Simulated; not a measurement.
## Single-point calculation of C

System: C (slab, 24 atoms in the cell).
Method: DFT, PBEsol, plane waves, PAW, no spin polarisation.

The structure derives from an entry of the Crystallography Open Database. Figures and captions count atoms from 1; the log counts them from 0 in places.

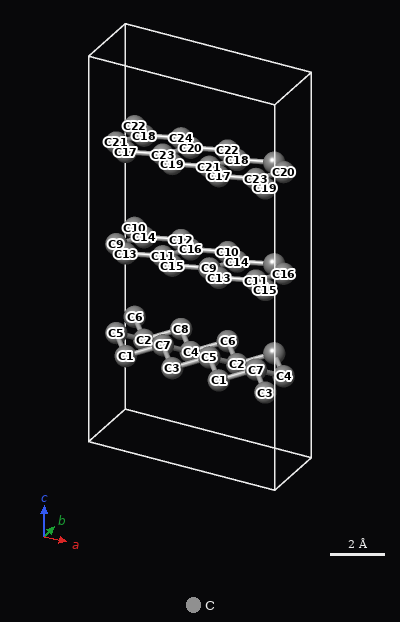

**Figure 1.** The input geometry (ball-and-stick view of the 2 × 1 repeat of the cell, with the vacuum cut short, seen slightly off an axis; atoms are numbered from 1 in the order of the input). An atom can appear more than once, as a periodic image.

Input file
```yaml
crystal:
  lattice:
    - [4.9976299292, 0.0, 0.0]
    - [-2.4988149646, 4.3280744774, 0.0]
    - [0.0, 0.0, 19.6834504487]
  atoms:
    - { symbol: C, position: [0.3333333333, 0.1666666667, 0.3810307557] }
    - { symbol: C, position: [0.3333333333, 0.6666666667, 0.3810307557] }
    - { symbol: C, position: [0.8333333333, 0.1666666667, 0.3810307557] }
    - { symbol: C, position: [0.8333333333, 0.6666666667, 0.3810307557] }
    - { symbol: C, position: [0.1666666667, 0.3333333333, 0.4075817291] }
    - { symbol: C, position: [0.1666666667, 0.8333333333, 0.4075817291] }
    - { symbol: C, position: [0.6666666667, 0.3333333333, 0.4075817291] }
    - { symbol: C, position: [0.6666666667, 0.8333333333, 0.4075817291] }
    - { symbol: C, position: [0.1666666667, 0.3333333333, 0.5822040798] }
    - { symbol: C, position: [0.1666666667, 0.8333333333, 0.5822040798] }
    - { symbol: C, position: [0.6666666667, 0.3333333333, 0.5822040798] }
    - { symbol: C, position: [0.6666666667, 0.8333333333, 0.5822040798] }
    - { symbol: C, position: [0.3333333333, 0.1666666667, 0.5822651758] }
    - { symbol: C, position: [0.3333333333, 0.6666666667, 0.5822651758] }
    - { symbol: C, position: [0.8333333333, 0.1666666667, 0.5822651758] }
    - { symbol: C, position: [0.8333333333, 0.6666666667, 0.5822651758] }
    - { symbol: C, position: [0.3333333333, 0.1666666667, 0.7816572858] }
    - { symbol: C, position: [0.3333333333, 0.6666666667, 0.7816572858] }
    - { symbol: C, position: [0.8333333333, 0.1666666667, 0.7816572858] }
    - { symbol: C, position: [0.8333333333, 0.6666666667, 0.7816572858] }
    - { symbol: C, position: [0.1666666667, 0.3333333333, 0.7816602918] }
    - { symbol: C, position: [0.1666666667, 0.8333333333, 0.7816602918] }
    - { symbol: C, position: [0.6666666667, 0.3333333333, 0.7816602918] }
    - { symbol: C, position: [0.6666666667, 0.8333333333, 0.7816602918] }
basis:
  ecutwfc: 420
  ecutrho_ratio: 4
kpoints:
  mp_grid: { grid: [6, 6, 1] }
hamiltonian:
  xc: pbesol
scf:
  occupations: { method: gaussian, width: 0.3 }
output:
  forces: true
  eigenvalues: true
efield:
  axis: 3
  dipole_correction: true
  ramp_width: 0.04
```

Machine: 2 threads of AMD EPYC (Zen 3), 32 GiB of memory available, shared host.

Launched with:
```bash
dft run input.yaml --threads 2 --pin off --max-ram 5120MiB --backend cpu --events-out ev --progress --plain --runs-dir out
```

The program's output
```
Engine: dft, x86_64-unknown-linux-gnu
Pseudopotentials: kind: paw
Pseudopotential: C, paw, valence charge 4, recommended cutoff 420 eV (normal), C.paw
Functional definition: PBEsol
  exchange = pbesol_x
  correlation = pbesol_c
Crystal: 24 atoms, lattice volume = 425.755 Å³
Basis set: ecut = 420 eV, 8327 PW (Γ), exchange–correlation on 72×72×270 points (8 copies of the dense FFT grid, shifted against one another)
Bands: 72, of which v1, the nominal top of the filled ones, is band 48 counted from 1 (47 counted from 0)
Symmetry: 24 space group operations
Space group: P3m1 (ITA 156), of the structure as read, at distance tolerance 7.5e-5 Å
k-points: 7 of 36 (time reversal used)
Non-local potential: C, projectors of the file, l = 0: 2, l = 1: 2, l = 2: 1
PAW form: soft (Blöchl's): semilocal exchange-correlation on the pseudo side does not see the compensation charge
PAW frozen core: C, regenerated for the run's functional, and the local potential with it (the file was generated under x = pbe(κ = 0.804, μ = 0.2195149727645171), c = pbe(β = 0.06672455060314922))
PAW one-centre angular grid: C, 110 points (default); XC on 64 Gauss nodes
Initial density: superposition of atomic densities (neutral atoms: chi_scale 0, normalization atom), corrected by the library's trained network
Initial wavefunctions: pseudopotential atomic-orbital guess
Functional: x = pbesol(κ = 0.804, μ = 0.12345679012345678), c = pbesol(β = 0.046)
SCF iter   1: F=—  HF=-5910.753677 eV  |F-HF|=—  |Δ(HF+E_count)|=         —  Δρ=3.54e-3  dr2=7.73e-2  ethr=1.77e-3  p=0.059 e·Å  D=2.52e-2 V/Å  ΔV_dip=-0.50 eV  dr2_dipole=4.24e-3  V_vac-E_F(+/−)=4.52/5.02 eV  ⟨swp⟩=16.7  Hψ=4178  notcnv=0  defer=2
efield: sawtooth ramp at fractional position 0.0613 (placed from the atoms, in the widest stretch of the axis that holds none; the zero of the levels goes with the place), width 0.0400; the density the first Hamiltonian is built on has a dipole p = 0.059 e·Å; the dipole correction subtracts the counter field D = 2.52e-2 V/Å, which shifts the + side's vacuum level by -0.50 eV against the − side's; the planar-averaged density in the ramp window peaks in size at 9.9e-5 e/Å³
preconditioner: auto → LDOS  [metal: Δε(μ)=0.050 eV  Ē_g=13.879 eV  σ=0.300 eV  W_gap=0.09  n_scr=66 (ndim 8)  ℏωp=17.6 eV  f_vac=0.435  D(μ)=0.80/eV (n_scr^D=2)  β→1.0]
SCF iter   2: F=—  HF=-5910.807819 eV  |F-HF|=—  |Δ(HF+E_count)|=   5.41e-2  Δρ=6.35e-3  dr2=4.35e-1  ethr=8.05e-5  p=0.032 e·Å  D=1.37e-2 V/Å  ΔV_dip=-0.27 eV  dr2_dipole=2.34e-2  V_vac-E_F(+/−)=4.42/4.69 eV  ⟨swp⟩=2.3  Hψ=908  notcnv=0  defer=37
SCF iter   3: F=—  HF=-5910.768869 eV  |F-HF|=—  |Δ(HF+E_count)|=   3.90e-2  Δρ=3.67e-3  dr2=1.38e-1  ethr=8.05e-5  p=0.072 e·Å  D=3.07e-2 V/Å  ΔV_dip=-0.60 eV  dr2_dipole=1.29e-2  V_vac-E_F(+/−)=4.44/5.05 eV  ⟨swp⟩=2.7  Hψ=748  notcnv=0  defer=37
SCF iter   4: F=—  HF=-5910.753809 eV  |F-HF|=—  |Δ(HF+E_count)|=   1.51e-2  Δρ=1.04e-3  dr2=1.19e-2  ethr=8.05e-5  p=0.062 e·Å  D=2.64e-2 V/Å  ΔV_dip=-0.52 eV  dr2_dipole=7.28e-4  V_vac-E_F(+/−)=4.45/4.97 eV  ⟨swp⟩=2.0  Hψ=543  notcnv=0  defer=37
SCF iter   5: F=—  HF=-5910.752298 eV  |F-HF|=—  |Δ(HF+E_count)|=   1.51e-3  Δρ=2.00e-4  dr2=3.08e-4  ethr=1.24e-5  p=0.058 e·Å  D=2.48e-2 V/Å  ΔV_dip=-0.49 eV  dr2_dipole=1.15e-5  V_vac-E_F(+/−)=4.46/4.94 eV  ⟨swp⟩=2.0  Hψ=539  notcnv=0  defer=37
SCF iter   6: F=—  HF=-5910.752262 eV  |F-HF|=—  |Δ(HF+E_count)|=   3.61e-5  Δρ=2.53e-5  dr2=2.62e-6  ethr=3.21e-7  p=0.058 e·Å  D=2.46e-2 V/Å  ΔV_dip=-0.48 eV  dr2_dipole=3.10e-12  V_vac-E_F(+/−)=4.45/4.94 eV  ⟨swp⟩=2.0  Hψ=654  notcnv=0  defer=37
SCF iter   7: F=—  HF=-5910.752170 eV  |F-HF|=—  |Δ(HF+E_count)|=   9.16e-5  Δρ=1.08e-5  dr2=4.67e-7  ethr=2.73e-9  p=0.058 e·Å  D=2.46e-2 V/Å  ΔV_dip=-0.48 eV  dr2_dipole=1.78e-9  V_vac-E_F(+/−)=4.45/4.94 eV  ⟨swp⟩=2.0  Hψ=824  notcnv=0  defer=35
SCF iter   8: F=-5910.752170 eV  HF=-5910.752170 eV  |F-HF|=6.71e-8  |Δ(HF+E_count)|=   1.31e-7  Δρ=2.04e-6  dr2=1.32e-8  ethr=1.04e-10  p=0.058 e·Å  D=2.46e-2 V/Å  ΔV_dip=-0.48 eV  dr2_dipole=1.99e-9  V_vac-E_F(+/−)=4.45/4.94 eV  ⟨swp⟩=22.0  Hψ=3170  notcnv=0
SCF 1 converged in 8 iterations: F = -5910.752170 eV  dr2 = 1.32e-8
  greatest PAW one-centre occupation: 0.664 electrons in one spin orbital (limit 2), on the C atom at site 3 (counted from 0), in its partial waves of l = 0
```

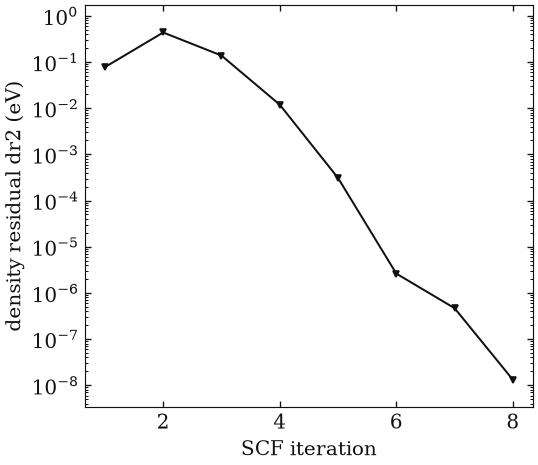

**Figure 2.** Convergence of the self-consistent field: density residual dr2 against the SCF iteration. The residual comes down, with one marked jump up, by a factor of about 6, at step 2.

```
SCF converged after 8 iterations
Free energy (F): -5910.752170 eV
Harris-Foulkes:  -5910.752170 eV  (|F-HF|=6.71e-8)
Internal energy: -5910.714803 eV  (E = F + TS)
E sigma→0 (E₀):  -5910.733487 eV
Entropy (-TS):   -0.037367 eV (-1.557 meV/atom)
Fermi energy:    1.012703 eV
Dipole field:    D = 0.024579 V/Å  (p = 0.057830 e·Å, saw-weighted, corrected)
Work function:   Φ+ = 4.4549 eV   Φ− = 4.9386 eV
Levels:          The Fermi level and band energies are counted from a zero that moves with the ramp; work functions are not
--- Per-component energies (eV) ---
  E_band       = -714.093872
  E_kinetic    = 2117.203241
  E_local      = -29408.529275  (includes V_loc(G=0)·N_el)
  E_nonlocal   = 648.755505
  E_hartree    = 13742.382484
  E_xc         = -1126.605533
  E_vxc        = -1399.179985  (∫ρ·V_xc dr)
  E_paw        = -2283.587200  (= ΣΔE_a)
  E_vpaw       = -156.885263  (= ΣTr[D̂ρ^β])
  E_aug_tail   = 0.000179  (compensation charges beyond the density's cutoff)
  E_efield     = 0.000711  (sawtooth field / dipole correction)
  E_vefield    = -0.217842  (∫n·V_field dr)
  E_ewald      = 10399.158674
  E_core_change = 0.506412  (= ΣΔE_core)
  E_smearing   = -0.037367  (= −TS)
  E_closure    = 0.000000  (closes the sum)
  Σ components = -5910.752170   (vs F -5910.752170, Δ=0.00e0)
--- Forces (eV/Å), atoms counted from 1 ---
  atom   1  C      0.00000000     0.00000000     8.88970579
  atom   2  C      0.00000000     0.00000000     8.88970579
  atom   3  C      0.00000000     0.00000000     8.88970579
  atom   4  C      0.00000000     0.00000000     8.88970579
  atom   5  C     -0.00000000    -0.00000000    -8.89122076
  atom   6  C     -0.00000000    -0.00000000    -8.89122076
  atom   7  C     -0.00000000    -0.00000000    -8.89122076
  atom   8  C     -0.00000000    -0.00000000    -8.89122076
  atom   9  C     -0.00000000    -0.00000000    -0.00081596
  atom  10  C     -0.00000000    -0.00000000    -0.00081596
  atom  11  C     -0.00000000    -0.00000000    -0.00081596
  atom  12  C     -0.00000000    -0.00000000    -0.00081596
  atom  13  C      0.00000000     0.00000000    -0.00079156
  atom  14  C      0.00000000     0.00000000    -0.00079156
  atom  15  C      0.00000000     0.00000000    -0.00079156
  atom  16  C      0.00000000     0.00000000    -0.00079156
  atom  17  C     -0.00000000     0.00000000     0.00211861
  atom  18  C      0.00000000     0.00000000     0.00211861
  atom  19  C      0.00000000     0.00000000     0.00211861
  atom  20  C      0.00000000     0.00000000     0.00211861
  atom  21  C      0.00000000    -0.00000000     0.00097852
  atom  22  C      0.00000000    -0.00000000     0.00097852
  atom  23  C      0.00000000    -0.00000000     0.00097852
  atom  24  C      0.00000000    -0.00000000     0.00097852
  max |Σ_I F_I| component: 1.01e-4 eV/Å
--- Band table (eV; the first three rows and the last of 7) ---
  k-point 0: bands = ["-18.1519", "-18.0903", "-16.9155", "-13.0530", "-13.0530", "-13.0530", "-12.9994", "-12.9994", "-12.9994", "-11.9714", "-11.9714", "-11.9714", "-11.9197", "-11.9197", "-11.9197", "-11.7063", "-11.7063", "-11.7063", "-10.2597", "-10.2597", "-10.2597", "-6.6181", "-6.2254", "-5.4646", "-5.2778", "-5.2778", "-5.2778", "-5.2333", "-5.2333", "-5.2333", "-2.7939", "-2.7939", "-2.7939", "-1.9979", "-1.9979", "-1.9545", "-1.9545", "-1.4329", "-1.4329", "-1.4329", "-1.1808", "-1.1808", "-1.1808", "-0.7132", "-0.7132", "-0.7132", "0.4843", "0.4843", "1.7116", "1.7116", "1.7116", "2.5247", "2.5247", "2.5247", "2.9234", "2.9234", "2.9234", "3.0811", "4.7461", "5.7125", "6.6500", "7.4188", "7.9674", "7.9674", "7.9674", "8.0400", "8.0400", "8.0400", "8.7503", "8.7503", "8.7503", "9.0606"]
  k-point 1: bands = ["-17.9916", "-17.9303", "-16.7487", "-14.2649", "-14.2099", "-13.4241", "-13.4241", "-13.3702", "-13.3702", "-12.8798", "-12.0296", "-12.0296", "-11.3388", "-11.3388", "-11.2878", "-11.2878", "-10.5214", "-10.4713", "-9.6618", "-9.6618", "-8.8280", "-6.4264", "-6.0371", "-5.7558", "-5.7558", "-5.7109", "-5.7109", "-5.2883", "-5.1199", "-5.0755", "-3.3726", "-3.3726", "-2.6401", "-2.6384", "-2.5962", "-2.3256", "-2.2820", "-2.2794", "-1.9878", "-1.5484", "-1.5484", "-1.4741", "-1.2848", "-1.2848", "-0.8220", "-0.8220", "-0.2617", "0.1484", "1.9701", "1.9701", "2.4936", "2.7993", "2.7993", "3.1605", "3.1605", "3.2081", "3.5888", "3.9316", "4.9565", "5.9253", "6.8273", "7.6281", "8.0531", "8.1273", "8.6918", "8.6918", "8.7045", "8.7698", "8.7698", "9.1100", "9.1566", "9.3129"]
  k-point 2: bands = ["-17.5123", "-17.4520", "-16.2499", "-15.6265", "-15.5695", "-14.2870", "-13.8245", "-13.8245", "-13.7702", "-13.7702", "-12.4160", "-12.4160", "-10.2070", "-10.2070", "-10.1574", "-10.1574", "-8.5177", "-8.5177", "-8.4687", "-8.4206", "-6.8790", "-6.8790", "-6.8327", "-6.8327", "-6.6719", "-5.8566", "-5.4776", "-4.7695", "-4.6602", "-4.6585", "-4.6585", "-4.6159", "-4.2513", "-4.2064", "-3.6807", "-3.3459", "-3.0938", "-3.0499", "-2.7376", "-2.1849", "-2.0653", "-1.7484", "-1.7484", "-1.4673", "-1.4673", "-1.0053", "-1.0053", "-0.6281", "2.4661", "2.4661", "3.3651", "3.3651", "3.4989", "3.5287", "3.6447", "3.6447", "5.5855", "5.6647", "5.9304", "6.5607", "7.3264", "7.9820", "8.2457", "8.3390", "8.3693", "8.4894", "8.9990", "9.0576", "9.0871", "9.0990", "9.5567", "9.9709"]
  k-point 6: bands = ["-16.2493", "-16.2493", "-16.2493", "-16.1912", "-16.1912", "-16.1912", "-14.9342", "-14.9342", "-14.9342", "-11.4008", "-11.4008", "-11.3504", "-11.3494", "-9.9096", "-9.9081", "-9.2986", "-9.2497", "-7.1275", "-6.6514", "-6.6514", "-6.6514", "-6.6051", "-6.6051", "-6.6051", "-5.2792", "-5.2792", "-5.2792", "-5.2337", "-5.2337", "-5.2337", "-4.7957", "-4.7957", "-4.7957", "-4.3659", "-4.3659", "-4.3659", "-4.0151", "-4.0151", "-4.0151", "-3.3429", "-3.3429", "-3.3429", "-2.9583", "-2.9583", "-2.9583", "0.6608", "0.8505", "0.9902", "1.0080", "1.2126", "1.3639", "3.8278", "3.8278", "3.8278", "7.1060", "7.1060", "7.1060", "7.2417", "7.2417", "7.2417", "7.2821", "7.2821", "7.2821", "8.2362", "8.2362", "8.2362", "8.4790", "8.4790", "8.4790", "9.0528", "9.8549", "9.8549"]
```

Summary

```csv
quantity,value
outcome,converged
electrons treated,96
free energy,−5910.7522 eV
Fermi energy,1.013 eV
gap on the k-point mesh,none (metallic)
largest force (length of the vector),8.891 eV/Å
wall time,10 s (CPU time 20 s)
peak memory,0.71 GiB
```

Remarks

Settings chosen away from the usual ones: scf.occupations.width set to 0.3 (from 0.05); basis.ecutrho_ratio set to 4. These settings are looser than, or depart from, a standard set-up, so the numbers are not reference values for this system.
